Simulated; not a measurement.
# Run report: VClO, single-point calculation

The run: single-point calculation of VClO (Pmmn, 6 atoms in the cell). Method and program: DFT, PBE, dispersion d3bj, plane waves, PAW, Ueff = 3.25 eV on V d, spin-polarised.

The structure derives from an entry of the Crystallography Open Database. Figures and captions count atoms from 1; the log counts them from 0 in places.

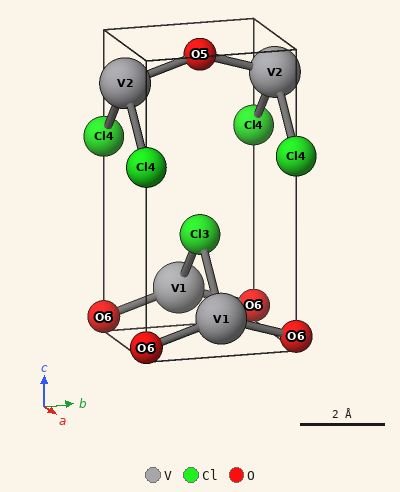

Fig. 1: The structure (ball-and-stick view of the cell of the calculation, seen slightly off an axis; atoms are numbered from 1 in the order of the input). Near neighbours in the crystal (not all of them lie inside the picture): V has 2 Cl at 2.36 Å and 4 O at 1.96 to 2.09 Å; Cl has 2 V at 2.36 Å; O has 4 V at 1.96 to 2.09 Å.

**The input**
```yaml
crystal:
  lattice:
    - [3.3090172804, 0.0, 0.0]
    - [0.0, 3.7475332836, 0.0]
    - [0.0, 0.0, 7.380258354]
  atoms:
    - { symbol: V, position: [0.0, 0.5, 0.1256814316], spin: 1.7 }
    - { symbol: V, position: [0.5, 0.0, 0.8743185684], spin: 1.7 }
    - { symbol: Cl, position: [0.5, 0.5, 0.3535380458] }
    - { symbol: Cl, position: [0.0, 0.0, 0.6464619542] }
    - { symbol: O, position: [0.5, 0.5, 0.9518777119] }
    - { symbol: O, position: [0.0, 0.0, 0.0481222881] }
basis:
  ecutwfc: 420
kpoints:
  mp_grid: { grid: [8, 8, 4] }
hamiltonian:
  xc: pbe
  dispersion: d3bj
  hubbard: { sites: [{ species: V, l: d, u_eff: 3.25 }] }
scf:
  occupations: { method: gaussian, width: 0.02 }
  algorithm: density_mixing
output:
  forces: true
  eigenvalues: true
  stress: true
magnetization:
  spin_polarized: true
accuracy: medium
```

Run on 2 threads of Arm Neoverse V2, 24 GiB of memory available, shared host.

Run as:
```bash
dft run input.yaml --threads 2 --pin off --max-ram 5120MiB --backend cpu --events-out ev --progress --plain --runs-dir out
```

**Log**
```
V: projections on atomic orbitals take those of the free atom [Ne] 3s2 3p6 3d3 4s2, of charge +0.00 (hamiltonian.pseudopotentials.projection_atoms); the dataset's partial waves leave at most 5.8e-7 of an orbital's norm unspanned inside its sphere
Cl: projections on atomic orbitals take those of the free atom [Ne] 3s2 3p5, of charge +0.00 (hamiltonian.pseudopotentials.projection_atoms); the dataset's partial waves leave at most 2.1e-7 of an orbital's norm unspanned inside its sphere
O: projections on atomic orbitals take those of the free atom [He] 2s2 2p4, of charge +0.00 (hamiltonian.pseudopotentials.projection_atoms); the dataset's partial waves leave at most 1.9e-8 of an orbital's norm unspanned inside its sphere
Engine: dft, aarch64-unknown-linux-gnu
Pseudopotentials: kind: paw
Pseudopotential: V, paw, valence charge 13, recommended cutoff 420 eV (normal), V.paw
Pseudopotential: Cl, paw, valence charge 7, recommended cutoff 420 eV (normal), Cl.paw
Pseudopotential: O, paw, valence charge 6, recommended cutoff 420 eV (normal), O.paw
Functional definition: PBE
  parameter kappa = 0.804
  parameter beta = 0.06672455060314922
  exchange = pbe_x(kappa = kappa, mu = beta*pi^2/3)
  correlation = pbe_c(beta = beta)
Crystal: 6 atoms, lattice volume = 91.520 Å³
Basis set: ecut = 420 eV, 1807 PW (Γ), exchange–correlation on 48×54×100 points (8 copies of the dense FFT grid, shifted against one another)
Bands: 34, of which v1, the nominal top of the filled ones, is band 26 counted from 1 (25 counted from 0)
Symmetry: 8 space group operations
Space group: Pmmn (ITA 59), of the structure as read, at distance tolerance 4.5e-5 Å
Magnetic group: BNS 59.405 (UNI 503), of the structure as read, at distance tolerance 4.5e-5 Å
k-points: 75 of 256
Non-local potential: V, projectors of the file, l = 0: 3, l = 1: 2, l = 2: 3, l = 3: 1
Non-local potential: Cl, projectors of the file, l = 0: 2, l = 1: 2, l = 2: 2
Non-local potential: O, projectors of the file, l = 0: 2, l = 1: 2, l = 2: 1
PAW form: soft (Blöchl's): semilocal exchange-correlation on the pseudo side does not see the compensation charge
PAW one-centre angular grid: V, 590 points (default); XC on 64 Gauss nodes
PAW one-centre angular grid: Cl, 110 points (default); XC on 64 Gauss nodes
PAW one-centre angular grid: O, 110 points (default); XC on 64 Gauss nodes
Initial density: superposition of atomic densities (chi_scale 0.1, normalization cell, long waves kept (reshape's long-wave potential 0.40 eV rms))
Starting moments: Σ|m| = 3.4 μB on 2 of 6 sites
Initial wavefunctions: pseudopotential atomic-orbital guess
Functional: x = pbe(κ = 0.804, μ = 0.2195149727645171), c = pbe(β = 0.06672455060314922)
SCF iter   1: F=—  HF=-9128.676344 eV  |F-HF|=—  |Δ(HF+E_count)|=         —  Δρ=1.77e-1 (↑1.77e-1 ↓6.34e-2)  dr2=1.40e2  dr2_m=3.16e0  M=4.107 μB ∫|m|=6.635 μB  β_m=1.00  ethr=3.10e-3  ⟨swp⟩=6.6  Hψ=20451  notcnv=0
preconditioner: auto → Kerker (q_TF=auto, 2.483 Å⁻¹)  [metal: Δε(μ)=0.006 eV  Ē_g=7.989 eV  σ=0.020 eV  W_gap=0.16  n_scr=20 (ndim 8)  ℏωp=23.3 eV  f_vac=0.007  D(μ)=1.58/eV (n_scr^D=6)]
spin=Collinear: Kerker preconditioning applied to the charge; magnetization (m = ρ↑ − ρ↓) channel mixes plain (no charge-response kernel on spin).
SCF iter   2: F=—  HF=-9121.365711 eV  |F-HF|=—  |Δ(HF+E_count)|=    7.31e0  Δρ=4.02e-2 (↑4.02e-2 ↓2.65e-2)  dr2=7.46e0  dr2_m=3.40e-1  M=4.000 μB ∫|m|=5.186 μB  β_m=0.30  ethr=3.10e-3  ⟨swp⟩=3.1  Hψ=11930  notcnv=0  defer=383
SCF iter   3: F=—  HF=-9121.336627 eV  |F-HF|=—  |Δ(HF+E_count)|=   2.91e-2  Δρ=2.87e-2 (↑2.87e-2 ↓1.85e-2)  dr2=4.51e0  dr2_m=2.03e-1  M=4.000 μB ∫|m|=5.112 μB  β_m=0.30  ethr=3.10e-3  ⟨swp⟩=2.1  Hψ=7570  notcnv=0  defer=368
SCF iter   4: F=—  HF=-9121.102215 eV  |F-HF|=—  |Δ(HF+E_count)|=   2.34e-1  Δρ=1.86e-2 (↑1.86e-2 ↓1.51e-2)  dr2=1.36e0  dr2_m=1.30e-1  M=4.000 μB ∫|m|=4.969 μB  β_m=0.30  ethr=3.10e-3  ⟨swp⟩=2.7  Hψ=8460  notcnv=0  defer=368
SCF iter   5: F=—  HF=-9121.100336 eV  |F-HF|=—  |Δ(HF+E_count)|=   1.88e-3  Δρ=1.85e-2 (↑1.85e-2 ↓1.27e-2)  dr2=3.54e-1  dr2_m=1.52e-1  M=4.000 μB ∫|m|=4.689 μB  β_m=0.30  ethr=2.61e-3  ⟨swp⟩=2.8  Hψ=8900  notcnv=0  defer=376
SCF iter   6: F=—  HF=-9121.332206 eV  |F-HF|=—  |Δ(HF+E_count)|=   2.32e-1  Δρ=1.72e-2 (↑1.72e-2 ↓1.11e-2)  dr2=1.60e-1  dr2_m=1.28e-1  M=4.000 μB ∫|m|=4.573 μB  β_m=0.30  ethr=6.81e-4  ⟨swp⟩=2.3  Hψ=7425  notcnv=0  defer=376
SCF iter   7: F=—  HF=-9121.596858 eV  |F-HF|=—  |Δ(HF+E_count)|=   2.65e-1  Δρ=1.21e-2 (↑7.47e-3 ↓1.21e-2)  dr2=5.81e-2  dr2_m=6.93e-2  M=4.000 μB ∫|m|=4.512 μB  β_m=0.30  ethr=3.08e-4  ⟨swp⟩=3.0  Hψ=10005  notcnv=0  defer=355
SCF iter   8: F=—  HF=-9121.749804 eV  |F-HF|=—  |Δ(HF+E_count)|=   1.53e-1  Δρ=7.89e-3 (↑7.89e-3 ↓7.71e-3)  dr2=1.24e-2  dr2_m=4.85e-2  M=4.000 μB ∫|m|=4.421 μB  β_m=0.30  ethr=1.12e-4  ⟨swp⟩=2.3  Hψ=7680  notcnv=0  defer=330
Mixer restart at iter 8: flushing history
spin-set hold released at iteration 8 (site moments contracting): the magnetisation degrees of freedom join the quasi-Newton model from the next iteration; the mixer history was flushed
SCF iter   9: F=—  HF=-9121.847132 eV  |F-HF|=—  |Δ(HF+E_count)|=   9.73e-2  Δρ=6.55e-3 (↑6.55e-3 ↓5.82e-3)  dr2=9.09e-3  dr2_m=3.03e-2  M=4.000 μB ∫|m|=4.366 μB  β_m=0.65  ethr=2.38e-5  ⟨swp⟩=2.7  Hψ=8333  notcnv=0  defer=330
SCF iter  10: F=—  HF=-9121.981164 eV  |F-HF|=—  |Δ(HF+E_count)|=   1.34e-1  Δρ=1.69e-3 (↑1.26e-3 ↓1.69e-3)  dr2=2.31e-3  dr2_m=1.06e-3  M=4.000 μB ∫|m|=4.201 μB  β_m=0.80  ethr=1.75e-5  ⟨swp⟩=3.3  Hψ=11062  notcnv=0  defer=342
Mixer restart at iter 10: flushing history
SCF iter  11: F=—  HF=-9119.642918 eV  |F-HF|=—  |Δ(HF+E_count)|=         —  Δρ=1.57e-3 (↑1.57e-3 ↓5.06e-4)  dr2=1.04e-3  dr2_m=6.91e-4  M=4.000 μB ∫|m|=4.189 μB  β_m=1.00  ethr=4.45e-6  ⟨swp⟩=3.2  Hψ=12015  notcnv=0  defer=342
Mixer restart at iter 11: flushing history
SCF iter  12: F=—  HF=-9121.983473 eV  |F-HF|=—  |Δ(HF+E_count)|=    2.34e0  Δρ=9.68e-4 (↑9.68e-4 ↓2.82e-4)  dr2=1.44e-3  dr2_m=1.43e-4  M=4.000 μB ∫|m|=4.174 μB  β_m=0.80  ethr=9.62e-5  ⟨swp⟩=2.4  Hψ=7706  notcnv=0  defer=345
SCF iter  13: F=—  HF=-9121.983604 eV  |F-HF|=—  |Δ(HF+E_count)|=   1.32e-4  Δρ=5.93e-4 (↑4.34e-4 ↓5.93e-4)  dr2=7.40e-4  dr2_m=2.92e-5  M=4.000 μB ∫|m|=4.171 μB  β_m=0.73  ethr=2.76e-6  ⟨swp⟩=2.0  Hψ=8477  notcnv=0  defer=345
SCF iter  14: F=—  HF=-9121.983547 eV  |F-HF|=—  |Δ(HF+E_count)|=   5.75e-5  Δρ=2.89e-4 (↑2.89e-4 ↓9.59e-5)  dr2=2.32e-4  dr2_m=1.49e-5  M=4.000 μB ∫|m|=4.169 μB  β_m=0.77  ethr=1.42e-6  ⟨swp⟩=2.0  Hψ=8310  notcnv=0  defer=345
SCF iter  15: F=—  HF=-9121.983562 eV  |F-HF|=—  |Δ(HF+E_count)|=   1.49e-5  Δρ=1.16e-4 (↑1.16e-4 ↓5.71e-5)  dr2=8.47e-5  dr2_m=2.16e-6  M=4.000 μB ∫|m|=4.168 μB  β_m=0.85  ethr=4.46e-7  ⟨swp⟩=2.2  Hψ=6165  notcnv=0  defer=345
SCF iter  16: F=—  HF=-9121.983566 eV  |F-HF|=—  |Δ(HF+E_count)|=   4.30e-6  Δρ=4.82e-5 (↑4.82e-5 ↓3.43e-5)  dr2=1.93e-5  dr2_m=1.03e-7  M=4.000 μB ∫|m|=4.167 μB  β_m=0.87  ethr=1.63e-7  ⟨swp⟩=2.0  Hψ=6475  notcnv=0  defer=345
SCF iter  17: F=—  HF=-9121.983564 eV  |F-HF|=—  |Δ(HF+E_count)|=   1.62e-6  Δρ=1.93e-5 (↑1.35e-5 ↓1.93e-5)  dr2=4.14e-6  dr2_m=4.87e-8  M=4.000 μB ∫|m|=4.167 μB  β_m=0.93  ethr=3.71e-8  ⟨swp⟩=2.3  Hψ=7376  notcnv=0  defer=345
SCF iter  18: F=—  HF=-9121.983564 eV  |F-HF|=—  |Δ(HF+E_count)|=         —  Δρ=1.01e-5 (↑1.01e-5 ↓4.63e-6)  dr2=3.65e-7  dr2_m=1.92e-8  M=4.000 μB ∫|m|=4.167 μB  β_m=1.00  ethr=7.96e-9  ⟨swp⟩=2.0  Hψ=6591  notcnv=0  defer=345
Mixer restart at iter 18: flushing history
SCF iter  19: F=—  HF=-9119.985590 eV  |F-HF|=—  |Δ(HF+E_count)|=         —  Δρ=2.46e-2 (↑2.46e-2 ↓2.69e-6)  dr2=3.96e-1  dr2_m=1.27e-1  M=4.000 μB ∫|m|=4.682 μB  ethr=9.62e-5  ⟨swp⟩=2.0  Hψ=6822  notcnv=0  defer=345
Mixer restart at iter 19: flushing history
SCF iter  20: F=—  HF=-9121.983564 eV  |F-HF|=—  |Δ(HF+E_count)|=         —  Δρ=1.07e-5 (↑1.07e-5 ↓5.14e-6)  dr2=4.65e-7  dr2_m=1.38e-8  M=4.000 μB ∫|m|=4.167 μB  β_m=0.93  ethr=7.03e-10  ⟨swp⟩=5.2  Hψ=16186  notcnv=0  defer=291
SCF iter  21: F=—  HF=-9121.983564 eV  |F-HF|=—  |Δ(HF+E_count)|=   1.60e-8  Δρ=6.92e-6 (↑6.92e-6 ↓5.71e-6)  dr2=2.44e-7  dr2_m=2.32e-9  M=4.000 μB ∫|m|=4.167 μB  β_m=0.87  ethr=7.03e-10  ⟨swp⟩=2.6  Hψ=9805  notcnv=0  defer=290
SCF iter  22: F=—  HF=-9121.983564 eV  |F-HF|=—  |Δ(HF+E_count)|=   1.16e-8  Δρ=5.28e-6 (↑5.28e-6 ↓3.75e-6)  dr2=1.41e-7  dr2_m=1.10e-9  M=4.000 μB ∫|m|=4.167 μB  β_m=0.83  ethr=4.70e-10  ⟨swp⟩=2.1  Hψ=7617  notcnv=0  defer=290
SCF iter  23: F=-9121.983564 eV  HF=-9121.983564 eV  |F-HF|=2.35e-8  |Δ(HF+E_count)|=   1.36e-8  Δρ=1.90e-6 (↑1.90e-6 ↓1.55e-6)  dr2=2.89e-8  dr2_m=6.87e-11  M=4.000 μB ∫|m|=4.167 μB  ethr=1.92e-10  ⟨swp⟩=8.5  Hψ=16535  notcnv=0
SCF 1 converged in 23 iterations: F = -9121.983564 eV  dr2 = 2.89e-8
  greatest PAW one-centre occupation: 1.000 electrons in one spin orbital (limit 2), on the V atom at site 1 (counted from 0), in its partial waves of l = 0
SCF converged after 23 iterations
Magnetization: 4.0000 μB (28.0000 up, 24.0000 down)
Absolute magnetization: 4.1674 μB (∫|ρ↑−ρ↓|, with the PAW one-centre terms)
Spin contamination: 0.0227 ħ² per cell (⟨S²⟩ above its minimum at these occupations)
Per-site moments (μB) at R_I (Å): [(1.529035306586561, 0.8081895813363814), (1.5290353065865612, 0.8081895813363814), (-0.009112348135488425, 0.9731253760556449), (-0.009112348135488368, 0.9731253760556452), (-0.011425496366994435, 0.8081895813363814), (-0.011425496366994687, 0.8081895813363814)]
Free energy (F): -9121.983564 eV
Harris-Foulkes:  -9121.983564 eV  (|F-HF|=2.35e-8)
Internal energy: -9121.983564 eV  (E = F + TS)
E sigma→0 (E₀):  -9121.983564 eV
Fermi energy:    8.257322 eV
--- Per-component energies (eV) ---
  E_band       = -543.125476
  E_kinetic    = 1344.153000
  E_local      = -5515.287542  (includes V_loc(G=0)·N_el)
  E_nonlocal   = 64.087361
  E_hartree    = 2394.583806
  E_xc         = -622.028713
  E_vxc        = -762.045106  (∫ρ·V_xc dr)
  E_hubbard    = 3.477121  (on-site DFT+U / exact-exchange correction)
  E_vhub       = -3.770744  (the Hubbard potential's part of the band-sum identity)
  E_paw        = -3860.865347  (= ΣΔE_a)
  E_vpaw       = -459.426713  (= ΣTr[D̂ρ^β])
  E_aug_tail   = 0.005717  (compensation charges beyond the density's cutoff)
  E_ewald      = -2928.568634
  E_disp       = -1.540334  (pairwise vdW)
  E_smearing   = -0.000000  (= −TS)
  E_closure    = 0.000000  (closes the sum)
  Σ components = -9121.983564   (vs F -9121.983564, Δ=0.00e0)
--- Forces (eV/Å), atoms counted from 1 ---
  atom   1  V     -0.00000000     0.00000000     0.00767806
  atom   2  V      0.00000000    -0.00000000    -0.00767806
  atom   3  Cl    -0.00000000    -0.00000000    -0.00173456
  atom   4  Cl     0.00000000     0.00000000     0.00173456
  atom   5  O      0.00000000     0.00000000    -0.00029926
  atom   6  O     -0.00000000    -0.00000000     0.00029926
  max |Σ_I F_I| component: 0.00e0 eV/Å
--- Stress (GPa, compression-positive) ---
        4.602561       0.000000      -0.000000
        0.000000       4.585704       0.000000
       -0.000000       0.000000       4.522492
  P = ⅓ Tr σ = 4.5703 GPa (45.703 kbar)
--- Band table (eV; the first three rows and the last of 150) ---
  k-point 0 ↑: bands = ["-57.5519", "-57.5306", "-31.5328", "-31.4977", "-31.4457", "-31.4230", "-31.1779", "-31.1247", "-11.4137", "-10.0511", "-7.6835", "-7.1448", "1.4993", "1.9232", "2.5204", "2.7285", "4.1242", "4.4469", "4.8749", "4.8934", "5.1833", "5.3939", "5.4618", "5.7047", "5.7186", "6.0064", "6.1593", "6.8129", "10.2034", "10.4136", "10.5365", "11.0127", "11.1011", "11.4526"]
  k-point 1 ↑: bands = ["-57.5519", "-57.5306", "-31.5328", "-31.4977", "-31.4457", "-31.4230", "-31.1779", "-31.1247", "-11.4122", "-10.0511", "-7.7196", "-7.1043", "1.3575", "1.9234", "2.7319", "2.7575", "4.1807", "4.3380", "4.8530", "5.0934", "5.2005", "5.2164", "5.3941", "5.6956", "5.7538", "5.9024", "6.1590", "6.8061", "10.1364", "10.4841", "10.5447", "10.9145", "11.2196", "11.5021"]
  k-point 2 ↑: bands = ["-57.5520", "-57.5306", "-31.5327", "-31.4977", "-31.4457", "-31.4230", "-31.1779", "-31.1247", "-11.4106", "-10.0510", "-7.7515", "-7.0680", "1.2493", "1.9234", "2.7354", "2.9681", "4.2642", "4.3156", "4.8343", "4.8787", "5.2470", "5.3117", "5.3943", "5.6856", "5.7448", "5.7643", "6.1587", "6.8017", "10.0895", "10.5343", "10.5617", "10.8659", "11.2887", "11.5329"]
  k-point 74 ↓: bands = ["-55.6282", "-55.6282", "-29.8892", "-29.8892", "-29.7102", "-29.7102", "-28.9654", "-28.9654", "-10.2192", "-10.2192", "-6.8795", "-6.8795", "1.5478", "1.5478", "3.0881", "3.0881", "3.9439", "3.9439", "4.0846", "4.0846", "4.5103", "4.5103", "5.2599", "5.2599", "10.1698", "10.1698", "11.7531", "11.7531", "11.9975", "11.9975", "12.1842", "12.1842", "12.6146", "12.6146"]
Occupation matrices written to [file]
```

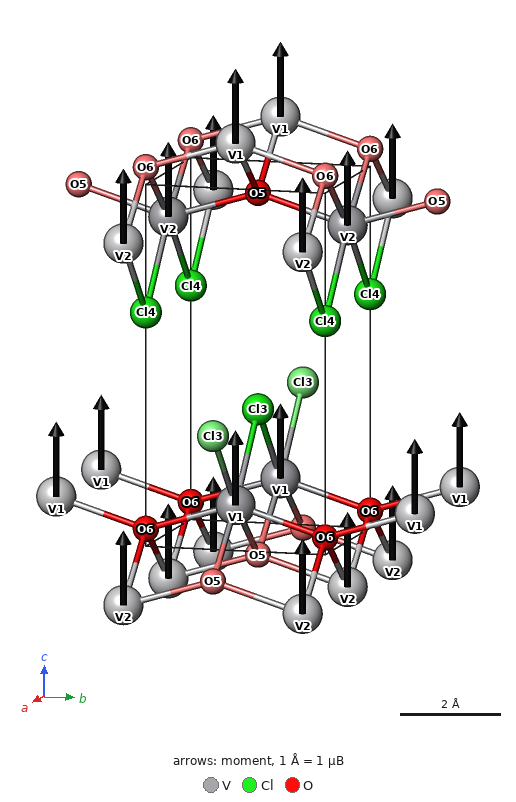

Fig. 2: Magnetic moments of the sites as black arrows (ball-and-stick view of the cell of the calculation, seen slightly off an axis; neighbours outside the cell are drawn fainter; atoms are numbered from 1 in the order of the input); small moments hardly show. The run is collinear, so the axis drawn is arbitrary. Site moments: V1, V2 (1.53 μB). They are counted near the atoms and needn't add up to the moment of the cell.

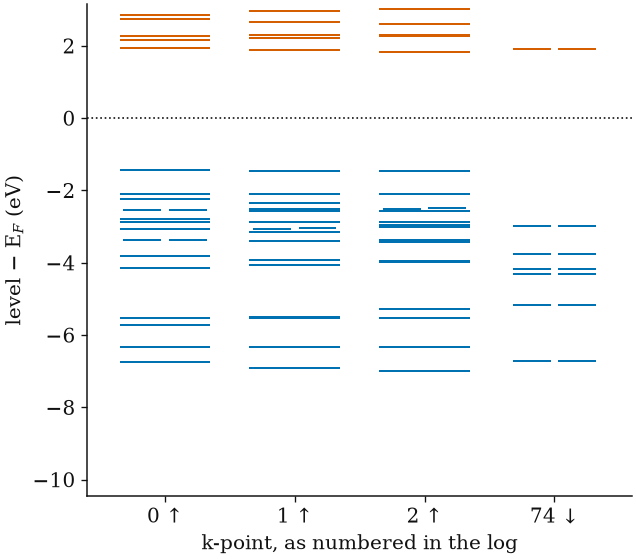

Fig. 3: Kohn–Sham levels near the Fermi level (dotted) at the few k-points that the log prints; levels within 0.02 eV of each other stand side by side. Among these points the highest filled and lowest empty levels are 3.28 eV apart; the gap on the full mesh, 1.57 eV, has an edge at a point that isn't printed.

**Key numbers**

```tsv
quantity	value
outcome	converged
space group (tolerance 0.01 Å)	Pmmn (59)
electrons treated	52
free energy	−9121.9836 eV
Fermi energy	8.257 eV
gap on the k-point mesh	1.57 eV
net moment of the cell	4.00 μB
integrated absolute moment	4.17 μB
pressure	4.57 GPa
largest force (length of the vector)	0.008 eV/Å
wall time	33 s (CPU time 63 s)
peak memory	0.82 GiB
```

**Remarks**

Settings chosen away from the usual ones: accuracy set to medium; scf.algorithm set to density_mixing. Warnings of the run: the state was not tested for a lower one.
